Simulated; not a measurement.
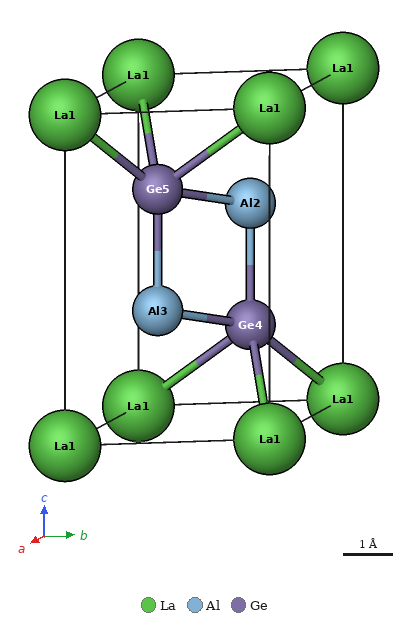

The structure (ball-and-stick view of the cell of the calculation, seen slightly off an axis; atoms are numbered from 1 in the order of the input). An atom can appear more than once, as a periodic image.

**Run report: LaAl₂Ge₂, single-point calculation**

- system: LaAl₂Ge₂ (5 atoms in the cell)
- method: DFT PBEsol, scalar-relativistic, plane waves, PAW, no spin polarisation

The structure derives from an entry of the Crystallography Open Database. Figures and captions count atoms from 1; the log counts them from 0 in places.

**Input file**
```yaml
crystal:
  lattice:
    - [4.31127575, 0.0, 0.0]
    - [-2.15563788, 3.73367433, 0.0]
    - [0.0, 0.0, 7.03629984]
  atoms:
    - { symbol: La, position: [0.0, 0.0, 0.0] }
    - { symbol: Al, position: [0.3333333333, 0.6666666667, 0.6387] }
    - { symbol: Al, position: [0.6666666667, 0.3333333333, 0.3613] }
    - { symbol: Ge, position: [0.3333333333, 0.6666666667, 0.27192] }
    - { symbol: Ge, position: [0.6666666667, 0.3333333333, 0.72808] }
basis:
  ecutwfc: 420
kpoints:
  mp_grid: { grid: [6, 6, 4] }
hamiltonian:
  xc: pbesol
scf:
  occupations: { method: gaussian, width: 0.1 }
output:
  forces: true
  stress: true
  eigenvalues: true
```

Hardware: 8 threads of Intel Xeon (Sapphire Rapids), 32 GiB of memory available, shared host.

Run as:
```bash
dft run input.yaml --threads 8 --pin off --max-ram 14336MiB --backend cpu --events-out ev --progress --plain --runs-dir out
```

**What the program printed**
```
Engine: dft, x86_64-unknown-linux-gnu
Pseudopotentials: kind: paw
Pseudopotential: La, paw, valence charge 11, recommended cutoff 420 eV (normal), La.paw
Pseudopotential: Al, paw, valence charge 3, recommended cutoff 420 eV (normal), Al.paw
Pseudopotential: Ge, paw, valence charge 14, recommended cutoff 420 eV (normal), Ge.paw
Functional definition: PBEsol
  exchange = pbesol_x
  correlation = pbesol_c
Crystal: 5 atoms, lattice volume = 113.263 Å³
Basis set: ecut = 420 eV, 2213 PW (Γ), exchange–correlation on 60×60×96 points (8 copies of the dense FFT grid, shifted against one another)
Bands: 28, of which v1, the nominal top of the filled ones, is band 23 counted from 1 (22 counted from 0)
Symmetry: 12 space group operations
Space group: P-3m1 (ITA 164), of the structure as read, at distance tolerance 4.8e-5 Å
k-points: 24 of 144
Non-local potential: La, projectors of the file, l = 0: 3, l = 1: 2, l = 2: 2, l = 3: 3
Non-local potential: Al, projectors of the file, l = 0: 2, l = 1: 2, l = 2: 1
Non-local potential: Ge, projectors of the file, l = 0: 2, l = 1: 2, l = 2: 3, l = 3: 1
PAW form: soft (Blöchl's): semilocal exchange-correlation on the pseudo side does not see the compensation charge
PAW frozen core: La, regenerated for the run's functional, and the local potential with it (the file was generated under x = pbe(κ = 0.804, μ = 0.2195149727645171), c = pbe(β = 0.06672455060314922))
PAW frozen core: Al, regenerated for the run's functional, and the local potential with it (the file was generated under x = pbe(κ = 0.804, μ = 0.2195149727645171), c = pbe(β = 0.06672455060314922))
PAW frozen core: Ge, regenerated for the run's functional, and the local potential with it (the file was generated under x = pbe(κ = 0.804, μ = 0.2195149727645171), c = pbe(β = 0.06672455060314922))
PAW one-centre angular grid: La, 590 points (default); XC on 64 Gauss nodes
PAW one-centre angular grid: Al, 110 points (default); XC on 64 Gauss nodes
PAW one-centre angular grid: Ge, 590 points (default); XC on 64 Gauss nodes
Initial density: superposition of atomic densities (neutral atoms: chi_scale 0, normalization atom), corrected by the library's trained network
Initial wavefunctions: pseudopotential atomic-orbital guess
Functional: x = pbesol(κ = 0.804, μ = 0.12345679012345678), c = pbesol(β = 0.046)
SCF iter   1: F=—  HF=-15719.845216 eV  |F-HF|=—  |Δ(HF+E_count)|=         —  Δρ=2.79e-3  dr2=3.77e-2  ethr=1.77e-3  ⟨swp⟩=5.8  Hψ=2749  notcnv=0
preconditioner: auto → Kerker (q_TF=auto, 2.339 Å⁻¹)  [metal: Δε(μ)=0.092 eV  Ē_g=5.744 eV  σ=0.100 eV  W_gap=0.48  n_scr=22 (ndim 8)  ℏωp=14.4 eV  f_vac=0.000  D(μ)=1.59/eV (n_scr^D=2)]
SCF iter   2: F=—  HF=-15719.838698 eV  |F-HF|=—  |Δ(HF+E_count)|=   6.52e-3  Δρ=1.51e-3  dr2=1.16e-2  ethr=8.39e-5  ⟨swp⟩=2.2  Hψ=956  notcnv=0  defer=16
preconditioner: auto → Resta (q_TF=auto, 2.339 Å⁻¹)  ε∞=7.2  [insulator: Δε(μ)=0.106 eV  Ē_g=5.790 eV  σ=0.100 eV  W_gap=0.54  n_scr=22 (ndim 8)  ℏωp=14.4 eV  f_vac=0.000  D(μ)=1.55/eV (n_scr^D=2)  ε∞_Penn≈7.2]
SCF iter   3: F=—  HF=-15719.836991 eV  |F-HF|=—  |Δ(HF+E_count)|=   1.71e-3  Δρ=4.75e-4  dr2=3.94e-4  ethr=2.57e-5  ⟨swp⟩=2.0  Hψ=893  notcnv=0  defer=16
SCF iter   4: F=—  HF=-15719.836822 eV  |F-HF|=—  |Δ(HF+E_count)|=   1.70e-4  Δρ=1.68e-4  dr2=4.91e-5  ethr=8.76e-7  ⟨swp⟩=2.4  Hψ=1339  notcnv=0  defer=16
SCF iter   5: F=—  HF=-15719.836820 eV  |F-HF|=—  |Δ(HF+E_count)|=   1.80e-6  Δρ=6.12e-5  dr2=5.51e-6  ethr=1.09e-7  ⟨swp⟩=2.1  Hψ=1183  notcnv=0  defer=15
SCF iter   6: F=—  HF=-15719.836820 eV  |F-HF|=—  |Δ(HF+E_count)|=   9.02e-8  Δρ=1.72e-5  dr2=3.67e-7  ethr=1.22e-8  ⟨swp⟩=2.0  Hψ=1169  notcnv=0  defer=15
SCF iter   7: F=-15719.836820 eV  HF=-15719.836820 eV  |F-HF|=8.17e-9  |Δ(HF+E_count)|=   1.06e-7  Δρ=4.33e-6  dr2=2.18e-8  ethr=2.22e-10  ⟨swp⟩=9.1  Hψ=3329  notcnv=0
SCF 1 converged in 7 iterations: F = -15719.836820 eV  dr2 = 2.18e-8
  greatest PAW one-centre occupation: 0.998 electrons in one spin orbital (limit 2), on the Ge atom at site 4 (counted from 0), in its partial waves of l = 2
SCF converged after 7 iterations
Free energy (F): -15719.836820 eV
Harris-Foulkes:  -15719.836820 eV  (|F-HF|=8.17e-9)
Internal energy: -15719.829228 eV  (E = F + TS)
E sigma→0 (E₀):  -15719.833024 eV
Entropy (-TS):   -0.007592 eV (-1.518 meV/atom)
Fermi energy:    9.414034 eV
--- Per-component energies (eV) ---
  E_band       = -305.772096
  E_kinetic    = 460.506248
  E_local      = -5605.464665  (includes V_loc(G=0)·N_el)
  E_nonlocal   = 957.914780
  E_hartree    = 2457.865668
  E_xc         = -367.333683
  E_vxc        = -335.416238  (∫ρ·V_xc dr)
  E_paw        = -10196.371530  (= ΣΔE_a)
  E_vpaw       = -699.052695  (= ΣTr[D̂ρ^β])
  E_aug_tail   = 0.000599  (compensation charges beyond the density's cutoff)
  E_ewald      = -3428.990306
  E_core_change = 2.043660  (= ΣΔE_core)
  E_smearing   = -0.007592  (= −TS)
  E_closure    = -0.000000  (closes the sum)
  Σ components = -15719.836820   (vs F -15719.836820, Δ=0.00e0)
--- Forces (eV/Å), atoms counted from 1 ---
  atom   1  La    -0.00000000    -0.00000000    -0.00000000
  atom   2  Al    -0.00000000    -0.00000000     0.01725404
  atom   3  Al     0.00000000     0.00000000    -0.01725404
  atom   4  Ge    -0.00000000    -0.00000000    -0.14950440
  atom   5  Ge     0.00000000     0.00000000     0.14950440
  max |Σ_I F_I| component: 4.63e-18 eV/Å
--- Stress (GPa, compression-positive) ---
       -1.764785      -0.000000      -0.000000
       -0.000000      -1.764785       0.000000
       -0.000000       0.000000      -2.265358
  P = ⅓ Tr σ = -1.9316 GPa (-19.316 kbar)
--- Band table (eV; the first three rows and the last of 24) ---
  k-point 0: bands = ["-23.5419", "-14.8834", "-14.8834", "-14.8828", "-14.8828", "-14.8637", "-14.8634", "-14.8542", "-14.8542", "-14.8528", "-14.8528", "-7.4578", "-7.1096", "-7.1096", "-1.7059", "0.5596", "4.2681", "7.1608", "7.1608", "8.4271", "8.8382", "8.8382", "9.3262", "9.8179", "10.3434", "10.3434", "10.6732", "10.8091"]
  k-point 1: bands = ["-23.5419", "-14.8844", "-14.8844", "-14.8819", "-14.8819", "-14.8638", "-14.8633", "-14.8540", "-14.8540", "-14.8530", "-14.8530", "-7.4634", "-7.1096", "-7.1096", "-1.5321", "0.1854", "4.8623", "7.3130", "7.3130", "7.9500", "8.4088", "8.4088", "8.5981", "9.9469", "10.1759", "10.1759", "10.9140", "10.9140"]
  k-point 2: bands = ["-23.5419", "-14.8849", "-14.8849", "-14.8814", "-14.8814", "-14.8638", "-14.8633", "-14.8537", "-14.8537", "-14.8533", "-14.8533", "-7.4689", "-7.1095", "-7.1095", "-1.2758", "-0.2369", "5.8333", "6.7591", "7.6929", "7.6929", "7.8278", "7.8278", "8.6778", "9.7457", "10.0296", "10.0296", "10.9834", "10.9834"]
  k-point 23: bands = ["-23.5121", "-14.8835", "-14.8822", "-14.8822", "-14.8778", "-14.8614", "-14.8614", "-14.8550", "-14.8541", "-14.8541", "-14.8515", "-7.4014", "-7.4014", "-7.3043", "0.3493", "0.3493", "3.8579", "3.8579", "5.2977", "6.1643", "7.0814", "7.0814", "9.9352", "9.9352", "10.8013", "11.0478", "11.0478", "11.0750"]
```

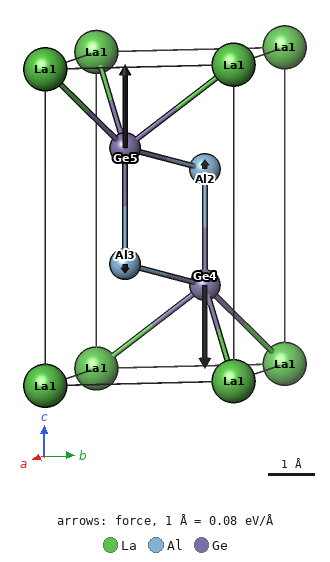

Forces on the atoms as black arrows (ball-and-stick view of the cell of the calculation, seen at an oblique angle; atoms are numbered from 1 in the order of the input). The largest act on Ge4, Ge5 (0.15 eV/Å). The geometry is not a stationary point of this energy.

**Key numbers**

```csv
quantity,value
outcome,converged
space group (tolerance 0.01 Å),P-3m1 (164)
electrons treated,45
free energy,−15719.8368 eV
Fermi energy,9.414 eV
gap on the k-point mesh,none (metallic)
pressure,−1.93 GPa
largest force (length of the vector),0.150 eV/Å
wall time,1 s (CPU time 4.8 s)
peak memory,0.62 GiB
```
